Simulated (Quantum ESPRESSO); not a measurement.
# Magnetic state of MnAs from several starts

Aim: find out which collinear order of MnAs costs least.

Method: LDA; plane waves with GBRV 1.5 LDA potentials, no spin-orbit coupling, in Quantum ESPRESSO 7.5.

The database entry behind the starting cell differs from later determinations by our own check (0.1 to 0.3 % short, probably kX units), so it need not match the best structure at ambient conditions.

### Step 1. Set-up

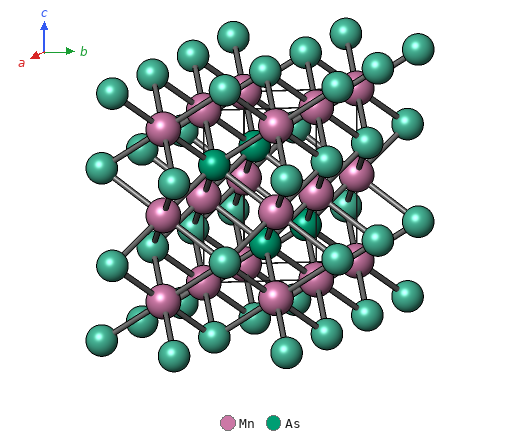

Start, viewed slightly off an axis; manganese pink, arsenic teal. 2×1×1 cells are drawn. Some periodic images of atoms are drawn too.

As a file:

```cif
data_structure
_symmetry_space_group_name_H-M 'P 1'
_symmetry_Int_Tables_number 1
_cell_length_a 3.7100
_cell_length_b 3.7100
_cell_length_c 5.6910
_cell_angle_alpha 90.000
_cell_angle_beta 90.000
_cell_angle_gamma 120.000
_cell_volume 67.84
loop_
_atom_site_label
_atom_site_type_symbol
_atom_site_fract_x
_atom_site_fract_y
_atom_site_fract_z
_atom_site_occupancy
Mn1 Mn 0.00000 0.00000 0.00000 1
Mn2 Mn 0.00000 0.00000 0.50000 1
As3 As 0.33333 0.66667 0.25000 1
As4 As 0.66667 0.33333 0.75000 1
```

The cell comes from the Crystallography Open Database.

### Step 2. Run 1 (ferro ++)

The signs are those of the starting moments on the seeded atoms, the atoms that are given a moment.

Contents of pw.in:

```
&CONTROL
  calculation = 'scf'
  prefix = 'pwscf'
  outdir = './tmp'
  pseudo_dir = './pseudo'
  disk_io = 'nowf'
/
&SYSTEM
  ibrav = 0
  nat = 4
  ntyp = 2
  ecutwfc = 40
  ecutrho = 280
  nbnd = 32
  occupations = 'smearing'
  smearing = 'fd'
  degauss = 0.00734986
  nspin = 2
  starting_magnetization(1) = 0.2333
  starting_magnetization(2) = 0
/
&ELECTRONS
  conv_thr = 8d-09
  electron_maxstep = 150
  mixing_beta = 0.3
/
ATOMIC_SPECIES
Mn     54.9380 mn_lda_v1.5.uspp.F.UPF
As     74.9216 as_lda_v1.uspp.F.UPF
CELL_PARAMETERS angstrom
   3.7100000000    0.0000000000    0.0000000000
  -1.8550000000    3.2129542480    0.0000000000
   0.0000000000    0.0000000000    5.6910000000
ATOMIC_POSITIONS crystal
Mn      0.0000000000    0.0000000000    0.0000000000
Mn      0.0000000000    0.0000000000    0.5000000000
As      0.3333333333    0.6666666667    0.2500000000
As      0.6666666667    0.3333333333    0.7500000000
K_POINTS automatic
8 8 8 0 0 0
```

Launch:

```bash
$ OMP_NUM_THREADS=1 mpirun -n 4 pw.x -nk 4 -in pw.in > pw.out
```

Output:

```text
Program PWSCF v.7.5 starts

     Message from routine setup:
     using ibrav=0 with symmetry is DISCOURAGED, use correct ibrav instead

     K-points division:     npool     =       4
     Subspace diagonalization in iterative solution of the eigenvalue problem:

     G-vector sticks info
     --------------------
     sticks:   dense  smooth     PW     G-vecs:    dense   smooth      PW
     Sum         955     547    163                36183    15685    2621

     Using Slab Decomposition

     bravais-lattice index     =            0
     lattice parameter (alat)  =       7.0109  a.u.
     unit-cell volume          =     457.7872 (a.u.)^3
     number of atoms/cell      =            4
     number of atomic types    =            2
     number of electrons       =        40.00
     number of Kohn-Sham states=           32
     kinetic-energy cutoff     =      40.0000  Ry
     charge density cutoff     =     280.0000  Ry
     scf convergence threshold =      8.0E-09
     mixing beta               =       0.3000
     number of iterations used =            8  plain     mixing
     Exchange-correlation= SLA  PZ   NOGX NOGC
                           (   1   1   0   0   0   0   0)

     celldm(1)=   7.010884  celldm(2)=   0.000000  celldm(3)=   0.000000
     celldm(4)=   0.000000  celldm(5)=   0.000000  celldm(6)=   0.000000

     crystal axes: (cart. coord. in units of alat)
               a(1) = (   1.000000   0.000000   0.000000 )
               a(2) = (  -0.500000   0.866025   0.000000 )
               a(3) = (   0.000000   0.000000   1.533962 )

     reciprocal axes: (cart. coord. in units 2 pi/alat)
               b(1) = (  1.000000  0.577350 -0.000000 )
               b(2) = (  0.000000  1.154701  0.000000 )
               b(3) = (  0.000000 -0.000000  0.651907 )

     PseudoPot. # 1 for Mn read from file:
     mn_lda_v1.5.uspp.F.UPF
     Pseudo is Ultrasoft + core correction, Zval = 15.0
     Generated by new atomic code, or converted to UPF format
     Using radial grid of  859 points,  6 beta functions with:
                l(1) =   0
                l(2) =   0
                l(3) =   1
                l(4) =   1
                l(5) =   2
                l(6) =   2
     Q(r) pseudized with  8 coefficients,  rinner =    0.950   0.950   0.950
                                                       0.950   0.950

     PseudoPot. # 2 for As read from file:
     as_lda_v1.uspp.F.UPF
     Pseudo is Ultrasoft + core correction, Zval =  5.0
     Generated by new atomic code, or converted to UPF format
     Using radial grid of  875 points,  6 beta functions with:
                l(1) =   0
                l(2) =   0
                l(3) =   1
                l(4) =   1
                l(5) =   2
                l(6) =   2
     Q(r) pseudized with  8 coefficients,  rinner =    1.300   1.300   1.300
                                                       1.300   1.300

     atomic species   valence    mass     pseudopotential
     Mn               15.00    54.93800     Mn( 1.00)
     As                5.00    74.92160     As( 1.00)

     Starting magnetic structure
     atomic species   magnetization
     Mn              0.233
     As              0.000

     24 Sym. Ops., with inversion, found (12 have fractional translation)

   Cartesian axes

     site n.     atom                  positions (alat units)
         1        Mn     tau(   1) = (   0.0000000   0.0000000   0.0000000  )
         2        Mn     tau(   2) = (   0.0000000   0.0000000   0.7669811  )
         3        As     tau(   3) = (  -0.0000000   0.5773503   0.3834906  )
         4        As     tau(   4) = (   0.5000000   0.2886751   1.1504717  )

     number of k points=    50  Fermi-Dirac smearing, width (Ry)=  0.0073
                       cart. coord. in units 2pi/alat
        k(    1) = (   0.0000000   0.0000000   0.0000000), wk =   0.0019531
        k(    2) = (   0.0000000   0.0000000   0.0814883), wk =   0.0039062
        k(    3) = (   0.0000000   0.0000000   0.1629766), wk =   0.0039062
        k(    4) = (   0.0000000   0.0000000   0.2444649), wk =   0.0039062
        k(    5) = (   0.0000000   0.0000000  -0.3259533), wk =   0.0019531
        [... 45 further k-points ...]

     Dense  grid:    36183 G-vectors     FFT dimensions: (  40,  40,  60)

     Smooth grid:    15685 G-vectors     FFT dimensions: (  30,  30,  48)

     Check: negative core charge=   -0.000025
     Generating pointlists ...
     new r_m :   0.2859 (alat units)  2.0045 (a.u.) for type    1
     new r_m :   0.2859 (alat units)  2.0045 (a.u.) for type    2

     Initial potential from superposition of free atoms

     starting charge      38.9995, renormalised to      40.0000
     Starting wfcs are   34 randomized atomic wfcs

     Self-consistent Calculation

     iteration #  1     ecut=    40.00 Ry     beta= 0.30
     Davidson diagonalization with overlap
     ethr =  1.00E-02,  avg # of iterations =  4.1

     total energy              =    -501.18806670 Ry
     estimated scf accuracy    <       2.75347966 Ry

     total magnetization       =     5.76 Bohr mag/cell
     absolute magnetization    =     5.96 Bohr mag/cell

     iteration #  2     ecut=    40.00 Ry     beta= 0.30
     Davidson diagonalization with overlap
     ethr =  6.88E-03,  avg # of iterations =  2.2

     total energy              =    -501.66518629 Ry
     estimated scf accuracy    <       2.54029771 Ry

     total magnetization       =     4.72 Bohr mag/cell
     absolute magnetization    =     5.36 Bohr mag/cell

     iteration #  3     ecut=    40.00 Ry     beta= 0.30
     Davidson diagonalization with overlap
     ethr =  6.35E-03,  avg # of iterations =  1.2

     total energy              =    -501.99956773 Ry
     estimated scf accuracy    <       0.04793906 Ry

     total magnetization       =     5.94 Bohr mag/cell
     absolute magnetization    =     6.43 Bohr mag/cell

     [... further iterations left out ...]

     iteration #  9     ecut=    40.00 Ry     beta= 0.30
     Davidson diagonalization with overlap
     ethr =  5.12E-09,  avg # of iterations =  1.0

     total energy              =    -502.01068966 Ry
     estimated scf accuracy    <       0.00000020 Ry

     total magnetization       =     5.90 Bohr mag/cell
     absolute magnetization    =     6.51 Bohr mag/cell

     iteration # 10     ecut=    40.00 Ry     beta= 0.30
     Davidson diagonalization with overlap
     ethr =  5.01E-10,  avg # of iterations =  2.4

     total energy              =    -502.01068973 Ry
     estimated scf accuracy    <       0.00000010 Ry

     total magnetization       =     5.90 Bohr mag/cell
     absolute magnetization    =     6.52 Bohr mag/cell

     iteration # 11     ecut=    40.00 Ry     beta= 0.30
     Davidson diagonalization with overlap
     ethr =  2.40E-10,  avg # of iterations =  2.1

     total energy              =    -502.01068976 Ry
     estimated scf accuracy    <       0.00000002 Ry

     total magnetization       =     5.90 Bohr mag/cell
     absolute magnetization    =     6.52 Bohr mag/cell

     iteration # 12     ecut=    40.00 Ry     beta= 0.30
     Davidson diagonalization with overlap
     ethr =  4.32E-11,  avg # of iterations =  3.8

     Magnetic moment per site  (integrated on atomic sphere of radius R)
     atom   1 (R=0.286)  charge= 13.3809  magn=  2.9462
     atom   2 (R=0.286)  charge= 13.3809  magn=  2.9462
     atom   3 (R=0.286)  charge=  2.9965  magn= -0.1052
     atom   4 (R=0.286)  charge=  2.9965  magn= -0.1052

     End of self-consistent calculation

     Number of k-points >= 100: set verbosity='high' to print the bands.

     the Fermi energy is    10.8012 ev

!    total energy              =    -502.01068978 Ry
     estimated scf accuracy    <          7.8E-10 Ry
     smearing contrib. (-TS)   =      -0.00704666 Ry
     internal energy E=F+TS    =    -502.00364312 Ry

     The total energy is F=E-TS. E is the sum of the following terms:
     one-electron contribution =    -274.36760802 Ry
     hartree contribution      =     152.63243056 Ry
     xc contribution           =    -114.78310365 Ry
     ewald contribution        =    -265.48536201 Ry

     total magnetization       =     5.90 Bohr mag/cell
     absolute magnetization    =     6.52 Bohr mag/cell

     convergence has been achieved in  12 iterations

=------------------------------------------------------------------------------=
   JOB DONE.
=------------------------------------------------------------------------------=
```

The job ended after 19 s (4 MPI ranks of AMD EPYC 9R14 (Zen 4), shared host; peak memory 0.51 GiB; 76 s of CPU time).

Spin moment in the atom's sphere by atom:

| atom | spin moment in the atom's sphere (μB) |
| --- | --- |
| Mn1 | 2.95 |
| Mn2 | 2.95 |
| As3 | -0.11 |
| As4 | -0.11 |

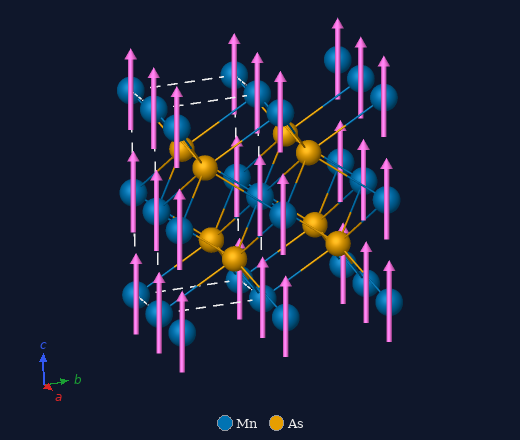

Spin moment in the atom's sphere as arrows, the longest 2.95 μB. Up and down stand for the sign. Arrows give size and sign along the axis of quantisation, drawn up and down the page. Bonds to atoms that aren't drawn are left out. 2×2×1 cells are drawn. Some periodic images of atoms are drawn too.

This step gave:

```yaml
smearing_term_ts: 0.09587 eV
magnetization: 5.901 μB
absolute_magnetization: 6.518 μB
final_state: ferromagnetic
```

### Step 3. Start 2: antiferro +−

pw.in, as its differences from that of step 2:

```diff
@@ -10,6 +10,6 @@
   nat = 4
-  ntyp = 2
+  ntyp = 3
   ecutwfc = 40
   ecutrho = 280
-  nbnd = 32
+  nbnd = 28
   occupations = 'smearing'
@@ -19,3 +19,4 @@
   starting_magnetization(1) = 0.2333
-  starting_magnetization(2) = 0
+  starting_magnetization(2) = -0.2333
+  starting_magnetization(3) = 0
 /
@@ -27,3 +28,4 @@
 ATOMIC_SPECIES
-Mn     54.9380 mn_lda_v1.5.uspp.F.UPF
+Mn1    54.9380 mn_lda_v1.5.uspp.F.UPF
+Mn2    54.9380 mn_lda_v1.5.uspp.F.UPF
 As     74.9216 as_lda_v1.uspp.F.UPF
@@ -34,4 +36,4 @@
 ATOMIC_POSITIONS crystal
-Mn      0.0000000000    0.0000000000    0.0000000000
-Mn      0.0000000000    0.0000000000    0.5000000000
+Mn1     0.0000000000    0.0000000000    0.0000000000
+Mn2     0.0000000000    0.0000000000    0.5000000000
 As      0.3333333333    0.6666666667    0.2500000000
```

Output:

```text
[banner, memory and clock lines left out]
Program PWSCF v.7.5 starts

     Message from routine setup:
     using ibrav=0 with symmetry is DISCOURAGED, use correct ibrav instead

     bravais-lattice index     =            0
     lattice parameter (alat)  =       7.0109  a.u.
     unit-cell volume          =     457.7872 (a.u.)^3
     number of atoms/cell      =            4
     number of atomic types    =            3
     number of electrons       =        40.00
     number of Kohn-Sham states=           28
     kinetic-energy cutoff     =      40.0000  Ry
     charge density cutoff     =     280.0000  Ry
     scf convergence threshold =      8.0E-09
     mixing beta               =       0.3000
     number of iterations used =            8  plain     mixing
     Exchange-correlation= SLA  PZ   NOGX NOGC
                           (   1   1   0   0   0   0   0)

     celldm(1)=   7.010884  celldm(2)=   0.000000  celldm(3)=   0.000000
     celldm(4)=   0.000000  celldm(5)=   0.000000  celldm(6)=   0.000000

     crystal axes: (cart. coord. in units of alat)
               a(1) = (   1.000000   0.000000   0.000000 )
               a(2) = (  -0.500000   0.866025   0.000000 )
               a(3) = (   0.000000   0.000000   1.533962 )

     reciprocal axes: (cart. coord. in units 2 pi/alat)
               b(1) = (  1.000000  0.577350 -0.000000 )
               b(2) = (  0.000000  1.154701  0.000000 )
               b(3) = (  0.000000 -0.000000  0.651907 )

     PseudoPot. # 1 for Mn read from file:
     mn_lda_v1.5.uspp.F.UPF
     Pseudo is Ultrasoft + core correction, Zval = 15.0

     PseudoPot. # 2 for Mn read from file:
     mn_lda_v1.5.uspp.F.UPF
     Pseudo is Ultrasoft + core correction, Zval = 15.0

     PseudoPot. # 3 for As read from file:
     as_lda_v1.uspp.F.UPF
     Pseudo is Ultrasoft + core correction, Zval =  5.0

     atomic species   valence    mass     pseudopotential
     Mn1              15.00    54.93800     Mn( 1.00)
     Mn2              15.00    54.93800     Mn( 1.00)
     As                5.00    74.92160     As( 1.00)

     Starting magnetic structure
     atomic species   magnetization
     Mn1             0.233
     Mn2            -0.233
     As              0.000

     12 Sym. Ops., with inversion, found

   Cartesian axes

     site n.     atom                  positions (alat units)
         1        Mn1    tau(   1) = (   0.0000000   0.0000000   0.0000000  )
         2        Mn2    tau(   2) = (   0.0000000   0.0000000   0.7669811  )
         3        As     tau(   3) = (  -0.0000000   0.5773503   0.3834906  )
         4        As     tau(   4) = (   0.5000000   0.2886751   1.1504717  )

     number of k points=    65  Fermi-Dirac smearing, width (Ry)=  0.0073
                       cart. coord. in units 2pi/alat
        k(    1) = (   0.0000000   0.0000000   0.0000000), wk =   0.0019531
        k(    2) = (   0.0000000   0.0000000   0.0814883), wk =   0.0039062
        k(    3) = (   0.0000000   0.0000000   0.1629766), wk =   0.0039062
        k(    4) = (   0.0000000   0.0000000   0.2444649), wk =   0.0039062
        k(    5) = (   0.0000000   0.0000000  -0.3259533), wk =   0.0019531
        [... 60 further k-points ...]

     Dense  grid:    36183 G-vectors     FFT dimensions: (  40,  40,  60)

     Smooth grid:    15685 G-vectors     FFT dimensions: (  30,  30,  45)

     Check: negative core charge=   -0.000025
     Generating pointlists ...
     new r_m :   0.2859 (alat units)  2.0045 (a.u.) for type    1
     new r_m :   0.2859 (alat units)  2.0045 (a.u.) for type    2
     new r_m :   0.2859 (alat units)  2.0045 (a.u.) for type    3

     Initial potential from superposition of free atoms

     starting charge      38.9995, renormalised to      40.0000
     Starting wfcs are   34 randomized atomic wfcs

     Self-consistent Calculation

     iteration #  1     ecut=    40.00 Ry     beta= 0.30
     Davidson diagonalization with overlap
     ethr =  1.00E-02,  avg # of iterations =  2.7

     total energy              =    -501.29272524 Ry
     estimated scf accuracy    <       2.49794168 Ry

     total magnetization       =    -0.00 Bohr mag/cell
     absolute magnetization    =     5.95 Bohr mag/cell

     iteration #  2     ecut=    40.00 Ry     beta= 0.30
     Davidson diagonalization with overlap
     ethr =  6.24E-03,  avg # of iterations =  2.4

     total energy              =    -501.73244437 Ry
     estimated scf accuracy    <       1.93840451 Ry

     total magnetization       =     0.00 Bohr mag/cell
     absolute magnetization    =     5.26 Bohr mag/cell

     [... further iterations left out ...]

     iteration # 13     ecut=    40.00 Ry     beta= 0.30
     Davidson diagonalization with overlap
     ethr =  1.02E-09,  avg # of iterations =  2.2

     total energy              =    -502.00226797 Ry
     estimated scf accuracy    <       0.00000003 Ry

     total magnetization       =     0.00 Bohr mag/cell
     absolute magnetization    =     6.08 Bohr mag/cell

     iteration # 14     ecut=    40.00 Ry     beta= 0.30
     Davidson diagonalization with overlap
     ethr =  6.28E-11,  avg # of iterations =  4.7

     Magnetic moment per site  (integrated on atomic sphere of radius R)
     atom   1 (R=0.286)  charge= 13.3839  magn=  2.7956
     atom   2 (R=0.286)  charge= 13.3839  magn= -2.7956
     atom   3 (R=0.286)  charge=  2.9902  magn=  0.0000
     atom   4 (R=0.286)  charge=  2.9902  magn=  0.0000

     End of self-consistent calculation

     Number of k-points >= 100: set verbosity='high' to print the bands.

     the Fermi energy is    10.6718 ev

!    total energy              =    -502.00226799 Ry
     estimated scf accuracy    <          6.0E-09 Ry
     smearing contrib. (-TS)   =      -0.00960090 Ry
     internal energy E=F+TS    =    -501.99266709 Ry

     The total energy is F=E-TS. E is the sum of the following terms:
     one-electron contribution =    -274.34700299 Ry
     hartree contribution      =     152.57753997 Ry
     xc contribution           =    -114.73784205 Ry
     ewald contribution        =    -265.48536201 Ry

     total magnetization       =     0.00 Bohr mag/cell
     absolute magnetization    =     6.08 Bohr mag/cell

     convergence has been achieved in  14 iterations
```

Run time: 23 s. Hardware: 4 MPI ranks; peak memory 0.54 GiB.

Spin moment in the atom's sphere by atom:

| atom | spin moment in the atom's sphere (μB) |
| --- | --- |
| Mn1 | 2.80 |
| Mn2 | -2.80 |
| As3 | 0.00 |
| As4 | 0.00 |

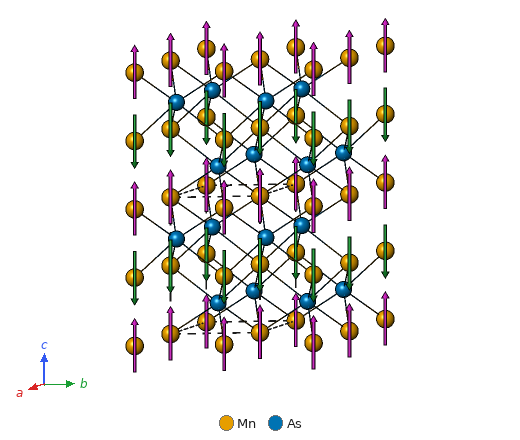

Spin moment in the atom's sphere as arrows, the longest 2.80 μB. Up and down stand for the sign. Arrows give size and sign along the axis of quantisation, drawn up and down the page. The two directions have two colours. Bonds to atoms that aren't drawn are left out. 2×2×2 cells are drawn. Some periodic images of atoms are drawn too.

Numbers from this step:

```
smearing term TS       : 0.1306 eV
magnetization          : 0 μB
absolute magnetization : 6.084 μB
final state            : antiferromagnetic
```

(Continued in part 2 of 2.)

[Logs and program files are shortened in this print: banners, set-up blocks, solver, clock and traceback lines can be left out without a mark of their own.]

[Logs are printed without paths, hosts, clocks, repeated set-up lines and the standing remarks that a program may print on its own settings, such as how far it seeks lower states.]

[Hosts, paths, dates, database ids (printed as entryN), source tags and the programs' standing remarks are cut or masked in the printed files.]

[Where a cell is said to come from a database of computed structures, the database is the Materials Project.]
